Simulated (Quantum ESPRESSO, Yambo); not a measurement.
# BP (P6_3mc): Bethe-Salpeter spectra with Yambo, part 4 of 4

Aim: follow the lowest exciton of BP (P6_3mc) as the mesh is refined.

Quantum ESPRESSO 7.5 and Yambo 5.3.0; LDA and many-body steps on it, plane waves. Known limits of the many-body steps: not at the basis limit; coarse k mesh; bindings not settled in the k mesh.

So far. Step 17 (Empty states on the mesh, 12×12×6 mesh, 25 bands): On this mesh the gap is 0.925 eV.

## 19. k mesh (12×12×6)

This step: Bethe-Salpeter equation on LDA with a scissors shift, plane waves, norm-conserving pseudopotentials.

File bse15.in:

```
optics
bss
bse
em1s
dipoles
rim_cut
RandQpts= 1000000
RandGvec= 1 RL
Chimod= "HARTREE"
BSKmod= "SEX"
BSEmod= "resonant"
BSSmod= "h"
BSENGexx= 30 Ry
BSENGBlk= 4 Ry
% BSEQptR
 1 | 1 |
%
% BSEBands
 6 | 11 |
%
% BEnRange
 0 | 7 | eV
%
% BDmRange
 0.1 | 0.1 | eV
%
BEnSteps= 141
% BLongDir
 1 | 0 | 0 |
%
% BndsRnXs
 1 | 25 |
%
NGsBlkXs= 4 Ry
% LongDrXs
 1 | 1 | 1 |
%
% KfnQP_E
 0.825 | 1.0 | 1.0 |
%
BSHayTrs= -0.02
```

On the command line:

```sh
$ OMP_NUM_THREADS=1 mpirun -n 4 yambo -F bse15.in -J bse15 -C bse15 > bse15.log
```

The program printed:

```text
 Yambo, version 5.3.0

 [02] CORE Variables Setup
 =========================

  [... cell, symmetries and grids as in the set-up ...]

  [02.05] Energies & Occupations
  ==============================

  [X] === General ===
  [X] Electronic Temperature                        :  0.000000  0.000000 [eV K]
  [X] Bosonic    Temperature                        :  0.000000  0.000000 [eV K]
  [X] Finite Temperature mode                       : no
  [X] El. density                                   :  0.34356E+24 [cm-3]
[...]
============================

   [08.01.07] Haydock Solver in the optics basis @q1 using the hermitian scheme
   ============================================================================

   Accuracy (requested)      : -0.020000 [o/o]

   [WARNING] [EPS_extend] Possible inaccuracy in the EPS prolungation

   [WARNING] [EPS_extend] Possible inaccuracy in the EPS prolungation

   [WARNING] [EPS_extend] Possible inaccuracy in the EPS prolungation

[...]
[WARNING] [EPS_extend] Possible inaccuracy in the EPS prolungation

   [WARNING] [EPS_extend] Possible inaccuracy in the EPS prolungation
   Iterations                :   83

 [11] Game Over & Game summary
```

Numbers from this step:

```yaml
transitions_in_the_window: 7776
direct_gap_of_the_transition_levels: 3.555 eV
```

The window of bands is narrower than in the first exciton run, so this row is not like for like with it.

The program warns that the window of bands cuts a degenerate level, which breaks the symmetry of states and spectrum.

## 20. The runs together

```
                                   run     mesh  transitions  broadening (eV)  direct gap (eV)  lowest state (eV)  binding (eV)  mesh cell's term (eV)  tallest peak (eV)  height
                              excitons    6×6×4         5184              0.1            3.555              3.340         0.214                  0.224               5.45    98.6
                      levels from G0W0    6×6×4         3600              0.1            3.555              3.342         0.212                  0.224               5.60    90.6
            triplet (no exchange term)    6×6×4         3600              0.1            3.555              3.331         0.224                  0.224                  -       -
                         field along z    6×6×4         5184              0.1            3.555                  -             -                      -               5.75    45.2
                   beyond Tamm-Dancoff    6×6×4         2304              0.1            3.555              3.341         0.214                  0.224               5.45    89.7
                 finite momentum (q 2)    6×6×4         2880              0.1                -              3.603             -                      -               6.40    59.2
                 finite momentum (q 3)    6×6×4         2880              0.1                -              4.079             -                      -                  -       -
RPA with local fields (no direct term)    6×6×4         5184              0.1            3.555                  -             -                      -               6.10    49.9
                        k mesh (9×9×4)    9×9×4         8100              0.1            3.555                  -             -                      -               5.55    64.0
                      k mesh (12×12×6)  12×12×6         7776              0.1            3.555                  -             -                      -               5.70    45.9
```

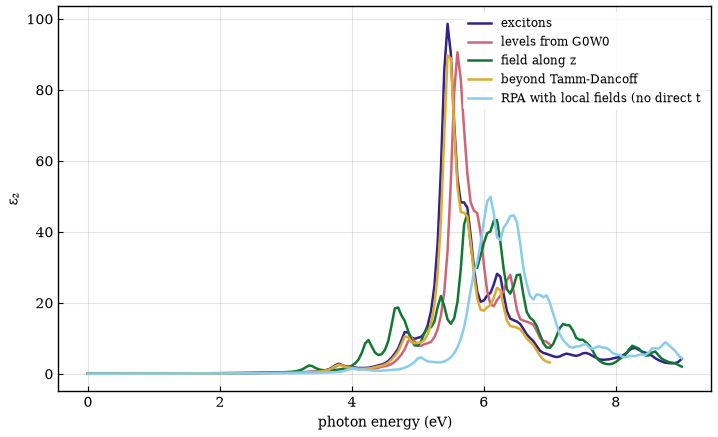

The spectra of the runs.

## 21. Summary of results

```
excitons                               : lowest state 3.340 eV (not settled in the k mesh)
levels from G0W0                       : lowest state 3.342 eV (not settled in the k mesh)
triplet (no exchange term)             : lowest state 3.331 eV (not settled in the k mesh)
field along z                          : tallest peak 5.8 eV
beyond Tamm-Dancoff                    : lowest state 3.341 eV (not settled in the k mesh)
finite momentum (q 2)                  : lowest state 3.603 eV (not settled in the k mesh)
finite momentum (q 3)                  : lowest state 4.079 eV (not settled in the k mesh)
RPA with local fields (no direct term) : tallest peak 6.1 eV
k mesh (9×9×4)                         : tallest peak 5.5 eV
k mesh (12×12×6)                       : tallest peak 5.7 eV
```

On the 6×6×4 mesh the lowest exciton lies at 3.340 eV, 0.214 eV below the direct gap; one cell of the mesh carries a screened Coulomb term of 0.22 eV by a cubic estimate, rough for this lattice, so this binding is not shown settled. That state is dark or weak; the first strong one lies at 3.784 eV. Bindings below are those of the lowest state. Levels from G0W0, against «excitons (6×6×4)»: the lowest state stays within 0.01 eV (keys changed: BSEBands, BEnSteps, KfnQP_E, BEnRange and the band window). Triplet (no exchange term), against «excitons (6×6×4)»: the lowest state moves by −0.010 eV (keys changed: BSEBands, BSENGexx, BEnSteps, BEnRange and the band window). Triplets are dark. Field along z, against «excitons (6×6×4)»: the tallest peak goes from 5.45 eV to 5.75 eV (keys changed: BSSmod, BLongDir and BSHayTrs). Beyond Tamm-Dancoff, against «excitons (6×6×4)»: the lowest state stays within 0.01 eV (keys changed: BSEBands, BSEmod, BEnSteps, BEnRange and the band window). Finite momentum (q 2), against «excitons (6×6×4)»: the lowest state moves by +0.263 eV (keys changed: BSEBands, BSEQptR, BEnSteps, BEnRange and the band window). Finite momentum (q 3), against «excitons (6×6×4)»: the lowest state moves by +0.739 eV (keys changed: BSEBands, BSEQptR, BEnSteps, BEnRange and the band window). RPA with local fields (no direct term), against «excitons (6×6×4)»: the tallest peak goes from 5.45 eV to 6.10 eV (keys changed: BSKmod, BSSmod and BSHayTrs). k mesh (9×9×4), against «excitons (6×6×4)»: the tallest peak goes from 5.45 eV to 5.55 eV (keys changed: BndsRnXs, NGsBlkXs, BSEBands, BSENGBlk, BSSmod, BEnSteps, BSHayTrs, BEnRange, the mesh and the band window). k mesh (12×12×6), against «k mesh (9×9×4)»: the tallest peak goes from 5.55 eV to 5.70 eV (keys changed: BSEBands, the mesh and the band window). A rigid shift treats all transitions alike. In the G0W0 table the openings from the upper filled bands to the empty bands at the same k run from +0.81 to +1.45 eV (median +1.04), where the shift is +0.82 eV, so peaks stand off by such differences. Lines within a few meV of each other can be one level split by numerical noise, or distinct levels. Screening is static and electronic alone, and only transitions inside the band window count.

[Paths, hosts, dates, memory and timing lines, banners, echoed tables and standing remarks are left out of the program output.]

[Logs are printed without paths, hosts, clocks, repeated set-up lines and the standing remarks that a program may print on its own settings, such as how far it seeks lower states.]

[Runs of the session that timed out or met a known fault of the program may be left out.]

[Hosts, paths, dates, database ids (printed as entryN), source tags and the programs' standing remarks are cut or masked in the printed files.]
